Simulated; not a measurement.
Run report: NiTe2, geometry relaxation (part 1 of 2)

System: NiTe2 (P-3m1, 3 atoms in the cell).
Method: DFT PBE+D3(BJ) without spin polarisation, scalar-relativistic, plane waves, PAW, no spin polarisation.

The structure derives from an entry of the Crystallography Open Database.

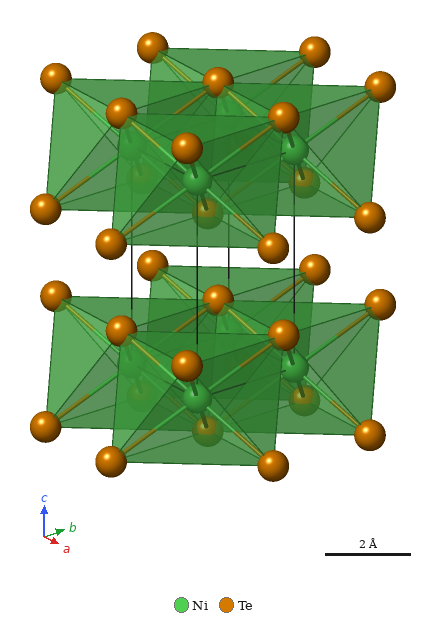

**Figure 1.** The structure as given in the input (polyhedral view of the cell of the calculation, seen slightly off an axis; polyhedra are completed across the faces of the cell).

Key numbers:

| quantity | value |
| --- | --- |
| outcome | converged |
| space group (tolerance 0.01 Å) | P-3m1 (164) |
| electrons treated | 50 |
| free energy | −19801.7677 eV |
| Fermi energy | 13.069 eV |
| gap on the k-point mesh | none (metallic) |
| pressure | 0.00 GPa |
| final volume | 65.49 Å³ |
| largest force (length of the vector) at the end | 0.005 eV/Å |
| final cell | a = 3.837 Å, b = 3.837 Å, c = 5.136 Å, α = 90.00°, β = 90.00°, γ = 120.00° |
| hardware | 1 thread of Arm Neoverse V1, 24 GiB of memory available, shared host |
| wall time | 61 s |
| peak memory | 0.42 GiB |

Notes:

The run has no spin polarisation, so a magnetic state may lie lower.

The input:
```yaml
crystal:
  lattice:
    - [3.861, 0.0, 0.0]
    - [-1.9305, 3.343724084, 0.0]
    - [0.0, 0.0, 5.297]
  atoms:
    - { symbol: Ni, position: [0.0, 0.0, 0.0] }
    - { symbol: Te, position: [0.3333333333, 0.6666666667, 0.25] }
    - { symbol: Te, position: [0.6666666667, 0.3333333333, 0.75] }
basis:
  ecutwfc: 420
  ecutrho_ratio: 4
kpoints:
  mp_grid: { grid: [10, 10, 6] }
hamiltonian:
  xc: pbe
  dispersion: d3bj
scf:
  occupations: { method: gaussian, width: 0.05 }
output:
  forces: true
  stress: true
  eigenvalues: true
relax:
  f_tol: 0.01
  max_steps: 60
  cell: { stress_tol: 0.04 }
```

Launched with:
```bash
dft run input.yaml --threads 1 --pin off --max-ram 2560MiB --backend cpu --events-out ev --progress --plain --runs-dir out
```

The program's output:
```
Engine: dft, aarch64-unknown-linux-gnu
Pseudopotentials: kind: paw
Pseudopotential: Ni, paw, valence charge 18, recommended cutoff 420 eV (normal), Ni.paw
Pseudopotential: Te, paw, valence charge 16, recommended cutoff 420 eV (normal), Te.paw
Functional definition: PBE
  parameter kappa = 0.804
  parameter beta = 0.06672455060314922
  exchange = pbe_x(kappa = kappa, mu = beta*pi^2/3)
  correlation = pbe_c(beta = beta)
Crystal: 3 atoms, lattice volume = 68.385 Å³
Basis set: ecut = 420 eV, 1325 PW (Γ), exchange–correlation on 54×54×72 points (8 copies of the dense FFT grid, shifted against one another)
Bands: 30, of which v1, the nominal top of the filled ones, is band 25 counted from 1 (24 counted from 0)
Symmetry: 12 space group operations
Space group: P-3m1 (ITA 164), of the structure as read, at distance tolerance 4.1e-5 Å
k-points: 72 of 600
Non-local potential: Ni, projectors of the file, l = 0: 3, l = 1: 2, l = 2: 3, l = 3: 1
Non-local potential: Te, projectors of the file, l = 0: 2, l = 1: 2, l = 2: 2, l = 3: 2
PAW form: soft (Blöchl's): semilocal exchange-correlation on the pseudo side does not see the compensation charge
PAW one-centre angular grid: Ni, 590 points (default); XC on 64 Gauss nodes
PAW one-centre angular grid: Te, 590 points (default); XC on 64 Gauss nodes
Initial density: superposition of atomic densities (neutral atoms: chi_scale 0, normalization atom), corrected by the library's trained network
Initial wavefunctions: pseudopotential atomic-orbital guess
Functional: x = pbe(κ = 0.804, μ = 0.2195149727645171), c = pbe(β = 0.06672455060314922)
SCF iter   1: F=—  HF=-19801.743007 eV  |F-HF|=—  |Δ(HF+E_count)|=         —  Δρ=4.10e-3  dr2=8.97e-3  ethr=1.77e-3  ⟨swp⟩=6.3  Hψ=9243  notcnv=0
preconditioner: auto → LDOS  [metal: Δε(μ)=0.037 eV  Ē_g=8.189 eV  σ=0.050 eV  W_gap=0.40  n_scr=22 (ndim 8)  ℏωp=21.1 eV  f_vac=0.013  D(μ)=2.02/eV (n_scr^D=20)  β→1.0]
SCF iter   2: F=—  HF=-19801.742705 eV  |F-HF|=—  |Δ(HF+E_count)|=   3.01e-4  Δρ=9.44e-4  dr2=1.84e-4  ethr=1.79e-5  ⟨swp⟩=2.0  Hψ=4078  notcnv=0  defer=22
SCF iter   3: F=—  HF=-19801.742782 eV  |F-HF|=—  |Δ(HF+E_count)|=   7.71e-5  Δρ=9.66e-4  dr2=5.06e-4  ethr=3.68e-7  ⟨swp⟩=2.0  Hψ=3895  notcnv=0  defer=22
SCF iter   4: F=—  HF=-19801.742738 eV  |F-HF|=—  |Δ(HF+E_count)|=   4.47e-5  Δρ=2.70e-4  dr2=2.35e-5  ethr=3.68e-7  ⟨swp⟩=3.0  Hψ=3908  notcnv=0  defer=22
SCF iter   5: F=—  HF=-19801.742693 eV  |F-HF|=—  |Δ(HF+E_count)|=   4.44e-5  Δρ=5.84e-5  dr2=1.67e-6  ethr=4.70e-8  ⟨swp⟩=2.0  Hψ=2694  notcnv=0  defer=22
SCF iter   6: F=—  HF=-19801.742693 eV  |F-HF|=—  |Δ(HF+E_count)|=   9.18e-8  Δρ=2.73e-5  dr2=3.44e-7  ethr=3.35e-9  ⟨swp⟩=2.0  Hψ=3606  notcnv=0  defer=22
SCF iter   7: F=—  HF=-19801.742693 eV  |F-HF|=—  |Δ(HF+E_count)|=   1.22e-8  Δρ=1.65e-5  dr2=1.19e-7  ethr=2.00e-10  ⟨swp⟩=7.2  Hψ=8844  notcnv=0
SCF iter   8: F=-19801.742693 eV  HF=-19801.742693 eV  |F-HF|=6.11e-9  |Δ(HF+E_count)|=   1.13e-9  Δρ=3.84e-6  dr2=7.40e-9  ethr=2.00e-10  ⟨swp⟩=4.2  Hψ=7656  notcnv=0
SCF 1 converged in 8 iterations: F = -19801.742693 eV  dr2 = 7.40e-9
  greatest PAW one-centre occupation: 1.001 electrons in one spin orbital (limit 2), on the Ni atom at site 0 (counted from 0), in its partial waves of l = 1
relax step   1: F+E_penalty+E_count = -19801.74269318 eV  Δ(F+E_penalty+E_count) = +0.000e0 eV  max|allowed force component| = 3.175e-2 eV/Å  Δτ_max = 0.0000 Å  P = -2.467 GPa  Ω = 68.385 Å³  (8 SCF iters, dr2 threshold 1.00e-7 eV, accepted)
Crystal: 3 atoms, lattice volume = 62.356 Å³
Basis set: ecut = 420 eV, 1241 PW (Γ), exchange–correlation on 54×54×72 points (8 copies of the dense FFT grid, shifted against one another)
Initial density: handed on by an earlier stage of this run
Initial wavefunctions: those handed on with the density
iter 1 solved again at ethr=1.14e-3 eV; its pass at ethr=3.10e-3 eV (dr2=5.72e-1 eV) is discarded
SCF iter   1: F=—  HF=-19801.769702 eV  |F-HF|=—  |Δ(HF+E_count)|=         —  Δρ=2.91e-2  dr2=5.66e-1  ethr=1.14e-3  ⟨swp⟩=1.0  Hψ=11433  notcnv=0
preconditioner: auto → Kerker (q_TF=auto, 2.630 Å⁻¹)  [metal: Δε(μ)=0.032 eV  Ē_g=8.598 eV  σ=0.050 eV  W_gap=0.35  n_scr=22 (ndim 8)  ℏωp=22.1 eV  f_vac=0.001  D(μ)=1.75/eV (n_scr^D=8)]
SCF iter   2: F=—  HF=-19801.729667 eV  |F-HF|=—  |Δ(HF+E_count)|=   4.00e-2  Δρ=9.83e-3  dr2=1.12e-1  ethr=1.13e-3  ⟨swp⟩=2.0  Hψ=2508  notcnv=0
SCF iter   3: F=—  HF=-19801.716768 eV  |F-HF|=—  |Δ(HF+E_count)|=   1.29e-2  Δρ=3.28e-3  dr2=1.58e-2  ethr=2.23e-4  ⟨swp⟩=2.2  Hψ=2550  notcnv=0  defer=4
SCF iter   4: F=—  HF=-19801.715567 eV  |F-HF|=—  |Δ(HF+E_count)|=   1.20e-3  Δρ=1.69e-3  dr2=1.31e-3  ethr=3.16e-5  ⟨swp⟩=1.5  Hψ=2709  notcnv=0  defer=4
SCF iter   5: F=—  HF=-19801.715447 eV  |F-HF|=—  |Δ(HF+E_count)|=   1.20e-4  Δρ=4.81e-4  dr2=2.20e-4  ethr=2.62e-6  ⟨swp⟩=2.0  Hψ=3556  notcnv=0  defer=5
SCF iter   6: F=—  HF=-19801.715444 eV  |F-HF|=—  |Δ(HF+E_count)|=   2.98e-6  Δρ=1.29e-4  dr2=1.82e-5  ethr=4.41e-7  ⟨swp⟩=2.3  Hψ=2766  notcnv=0  defer=5
SCF iter   7: F=—  HF=-19801.715445 eV  |F-HF|=—  |Δ(HF+E_count)|=   1.33e-6  Δρ=1.05e-4  dr2=7.03e-6  ethr=3.65e-8  ⟨swp⟩=2.6  Hψ=3614  notcnv=0  defer=5
SCF iter   8: F=-19801.715445 eV  HF=-19801.715445 eV  |F-HF|=8.77e-8  |Δ(HF+E_count)|=   3.37e-7  Δρ=1.60e-5  dr2=1.92e-7  ethr=6.00e-10  ⟨swp⟩=7.2  Hψ=11410  notcnv=0
SCF 2 converged in 8 iterations: F = -19801.715445 eV  dr2 = 1.92e-7
relax step   2: F+E_penalty+E_count = -19801.71544475 eV  Δ(F+E_penalty+E_count) = +2.725e-2 eV  max|allowed force component| = 4.549e-1 eV/Å  Δτ_max = 0.1019 Å  P = +2.797 GPa  Ω = 62.356 Å³  energy of the carried Pulay correction = +1.401e-3 eV  (8 SCF iters, dr2 threshold 3.00e-7 eV, rejected (line search))
Crystal: 3 atoms, lattice volume = 66.192 Å³
Basis set: ecut = 420 eV, 1289 PW (Γ), exchange–correlation on 54×54×72 points (8 copies of the dense FFT grid, shifted against one another)
iter 1 solved again at ethr=6.80e-4 eV; its pass at ethr=3.10e-3 eV (dr2=3.40e-1 eV) is discarded
SCF iter   1: F=—  HF=-19801.792710 eV  |F-HF|=—  |Δ(HF+E_count)|=         —  Δρ=2.23e-2  dr2=3.45e-1  ethr=6.80e-4  ⟨swp⟩=1.0  Hψ=11267  notcnv=0
preconditioner: auto → LDOS  [metal: Δε(μ)=0.008 eV  Ē_g=8.252 eV  σ=0.050 eV  W_gap=0.09  n_scr=22 (ndim 8)  ℏωp=21.4 eV  f_vac=0.011  D(μ)=2.05/eV (n_scr^D=20)  β→1.0]
SCF iter   2: F=—  HF=-19801.765497 eV  |F-HF|=—  |Δ(HF+E_count)|=   2.72e-2  Δρ=7.12e-3  dr2=1.88e-2  ethr=6.80e-4  ⟨swp⟩=2.3  Hψ=2706  notcnv=0
SCF iter   3: F=—  HF=-19801.766522 eV  |F-HF|=—  |Δ(HF+E_count)|=   1.02e-3  Δρ=5.08e-3  dr2=1.37e-2  ethr=3.77e-5  ⟨swp⟩=2.0  Hψ=4510  notcnv=0  defer=56
SCF iter   4: F=—  HF=-19801.765080 eV  |F-HF|=—  |Δ(HF+E_count)|=   1.44e-3  Δρ=1.12e-3  dr2=9.44e-4  ethr=2.73e-5  ⟨swp⟩=2.0  Hψ=2400  notcnv=0  defer=56
SCF iter   5: F=—  HF=-19801.764956 eV  |F-HF|=—  |Δ(HF+E_count)|=   1.24e-4  Δρ=8.37e-4  dr2=2.77e-4  ethr=1.89e-6  ⟨swp⟩=2.0  Hψ=3567  notcnv=0  defer=56
SCF iter   6: F=—  HF=-19801.764922 eV  |F-HF|=—  |Δ(HF+E_count)|=   3.37e-5  Δρ=8.00e-5  dr2=2.39e-6  ethr=5.55e-7  ⟨swp⟩=2.0  Hψ=2447  notcnv=0  defer=56
SCF iter   7: F=—  HF=-19801.764907 eV  |F-HF|=—  |Δ(HF+E_count)|=   1.54e-5  Δρ=1.76e-5  dr2=1.46e-7  ethr=4.78e-9  ⟨swp⟩=2.0  Hψ=3850  notcnv=0  defer=56
SCF iter   8: F=—  HF=-19801.764907 eV  |F-HF|=—  |Δ(HF+E_count)|=   8.90e-8  Δρ=5.71e-6  dr2=1.87e-8  ethr=2.92e-10  ⟨swp⟩=2.0  Hψ=2913  notcnv=0  defer=56
SCF iter   9: F=—  HF=-19801.764907 eV  |F-HF|=—  |Δ(HF+E_count)|=  4.58e-10  Δρ=2.22e-6  dr2=2.32e-9  ethr=3.75e-11  ⟨swp⟩=2.1  Hψ=2786  notcnv=0  defer=56
SCF iter  10: F=—  HF=-19801.764907 eV  |F-HF|=—  |Δ(HF+E_count)|=  6.55e-11  Δρ=1.33e-6  dr2=9.11e-10  ethr=4.65e-12  ⟨swp⟩=1.3  Hψ=2175  notcnv=0  defer=56
SCF iter  11: F=—  HF=-19801.764907 eV  |F-HF|=—  |Δ(HF+E_count)|=  8.00e-11  Δρ=5.19e-7  dr2=1.48e-10  ethr=1.82e-12  ⟨swp⟩=1.0  Hψ=2103  notcnv=0  defer=56
SCF iter  12: F=-19801.764907 eV  HF=-19801.764907 eV  |F-HF|=0.00e0  |Δ(HF+E_count)|=  1.46e-11  Δρ=2.44e-8  dr2=2.98e-13  ethr=1.00e-12  ⟨swp⟩=8.2  Hψ=11992  notcnv=0
SCF 3 converged in 12 iterations: F = -19801.764907 eV  dr2 = 2.98e-13
relax step   3: F+E_penalty+E_count = -19801.76490693 eV  Δ(F+E_penalty+E_count) = -2.221e-2 eV  max|allowed force component| = 8.620e-2 eV/Å  Δτ_max = 0.0290 Å  P = -0.828 GPa  Ω = 66.192 Å³  energy of the carried Pulay correction = +4.950e-4 eV  (12 SCF iters, accepted)
Crystal: 3 atoms, lattice volume = 65.985 Å³
iter 1 solved again at ethr=1.25e-6 eV; its pass at ethr=3.10e-3 eV (dr2=6.25e-4 eV) is discarded
SCF iter   1: F=—  HF=-19801.767143 eV  |F-HF|=—  |Δ(HF+E_count)|=         —  Δρ=1.03e-3  dr2=6.91e-4  ethr=1.25e-6  ⟨swp⟩=2.0  Hψ=10635  notcnv=0
preconditioner: auto → Kerker (q_TF=auto, 2.605 Å⁻¹)  [metal: Δε(μ)=0.009 eV  Ē_g=8.331 eV  σ=0.050 eV  W_gap=0.10  n_scr=22 (ndim 8)  ℏωp=21.4 eV  f_vac=0.008  D(μ)=1.83/eV (n_scr^D=8)]
SCF iter   2: F=—  HF=-19801.767094 eV  |F-HF|=—  |Δ(HF+E_count)|=   4.83e-5  Δρ=4.31e-4  dr2=1.83e-4  ethr=1.25e-6  ⟨swp⟩=1.0  Hψ=2160  notcnv=0
SCF iter   3: F=—  HF=-19801.767054 eV  |F-HF|=—  |Δ(HF+E_count)|=   4.02e-5  Δρ=1.62e-4  dr2=2.66e-5  ethr=3.66e-7  ⟨swp⟩=1.1  Hψ=2166  notcnv=0
SCF iter   4: F=—  HF=-19801.767052 eV  |F-HF|=—  |Δ(HF+E_count)|=   2.42e-6  Δρ=7.54e-5  dr2=2.05e-6  ethr=5.32e-8  ⟨swp⟩=2.0  Hψ=2497  notcnv=0
iter 5 did not close the SCF: its close was put off for the readings that it lacked (scf_convergence_deferred on its scf_iter line)
SCF iter   5: F=-19801.767052 eV  HF=-19801.767052 eV  |F-HF|=9.34e-9  |Δ(HF+E_count)|=   1.60e-7  Δρ=1.20e-5  dr2=9.24e-8  ethr=4.10e-9  ⟨swp⟩=2.0  Hψ=3502  notcnv=0
SCF iter   6: F=-19801.767052 eV  HF=-19801.767052 eV  |F-HF|=3.76e-9  |Δ(HF+E_count)|=   1.72e-8  Δρ=4.46e-6  dr2=1.81e-8  ethr=1.85e-10  ⟨swp⟩=3.4  Hψ=9519  notcnv=0
SCF 4 converged in 6 iterations: F = -19801.767052 eV  dr2 = 1.81e-8
relax step   4: F+E_penalty+E_count = -19801.76705152 eV  Δ(F+E_penalty+E_count) = -2.145e-3 eV  max|allowed force component| = 3.152e-2 eV/Å  Δτ_max = 0.0029 Å  P = -0.517 GPa  Ω = 65.985 Å³  energy of the carried Pulay correction = +5.426e-4 eV  (6 SCF iters, dr2 threshold 3.00e-7 eV, accepted)
Crystal: 3 atoms, lattice volume = 65.490 Å³
Basis set: ecut = 420 eV, 1277 PW (Γ), exchange–correlation on 54×54×72 points (8 copies of the dense FFT grid, shifted against one another)
iter 1 solved again at ethr=7.94e-6 eV; its pass at ethr=3.10e-3 eV (dr2=3.97e-3 eV) is discarded
SCF iter   1: F=—  HF=-19801.768824 eV  |F-HF|=—  |Δ(HF+E_count)|=         —  Δρ=2.46e-3  dr2=4.41e-3  ethr=7.94e-6  ⟨swp⟩=2.0  Hψ=11359  notcnv=0
preconditioner: auto → Kerker (q_TF=auto, 2.608 Å⁻¹)  [metal: Δε(μ)=0.038 eV  Ē_g=8.368 eV  σ=0.050 eV  W_gap=0.40  n_scr=22 (ndim 8)  ℏωp=21.5 eV  f_vac=0.008  D(μ)=1.82/eV (n_scr^D=8)]
SCF iter   2: F=—  HF=-19801.768538 eV  |F-HF|=—  |Δ(HF+E_count)|=   2.86e-4  Δρ=9.46e-4  dr2=1.03e-3  ethr=7.94e-6  ⟨swp⟩=1.0  Hψ=2160  notcnv=0
SCF iter   3: F=—  HF=-19801.768424 eV  |F-HF|=—  |Δ(HF+E_count)|=   1.14e-4  Δρ=3.12e-4  dr2=1.30e-4  ethr=2.06e-6  ⟨swp⟩=1.0  Hψ=2161  notcnv=0
SCF iter   4: F=—  HF=-19801.768406 eV  |F-HF|=—  |Δ(HF+E_count)|=   1.81e-5  Δρ=1.43e-4  dr2=8.33e-6  ethr=2.61e-7  ⟨swp⟩=2.0  Hψ=2408  notcnv=0
SCF iter   5: F=—  HF=-19801.768406 eV  |F-HF|=—  |Δ(HF+E_count)|=   1.41e-7  Δρ=2.89e-5  dr2=7.82e-7  ethr=1.67e-8  ⟨swp⟩=2.0  Hψ=2795  notcnv=0
SCF iter   6: F=-19801.768406 eV  HF=-19801.768406 eV  |F-HF|=2.16e-8  |Δ(HF+E_count)|=   5.63e-8  Δρ=9.02e-6  dr2=1.02e-7  ethr=6.00e-10  ⟨swp⟩=6.4  Hψ=9953  notcnv=0
SCF 5 converged in 6 iterations: F = -19801.768406 eV  dr2 = 1.02e-7
relax step   5: F+E_penalty+E_count = -19801.76840555 eV  Δ(F+E_penalty+E_count) = -1.354e-3 eV  max|allowed force component| = 4.649e-3 eV/Å  Δτ_max = 0.0028 Å  P = -0.008 GPa  Ω = 65.490 Å³  energy of the carried Pulay correction = +6.570e-4 eV  (6 SCF iters, dr2 threshold 3.00e-7 eV, accepted)
Initial wavefunctions: pseudopotential atomic-orbital guess (no wavefunctions were taken with the density)
iter 1 solved again at ethr=8.74e-8 eV; its pass at ethr=3.10e-3 eV (dr2=4.37e-5 eV) is discarded
```
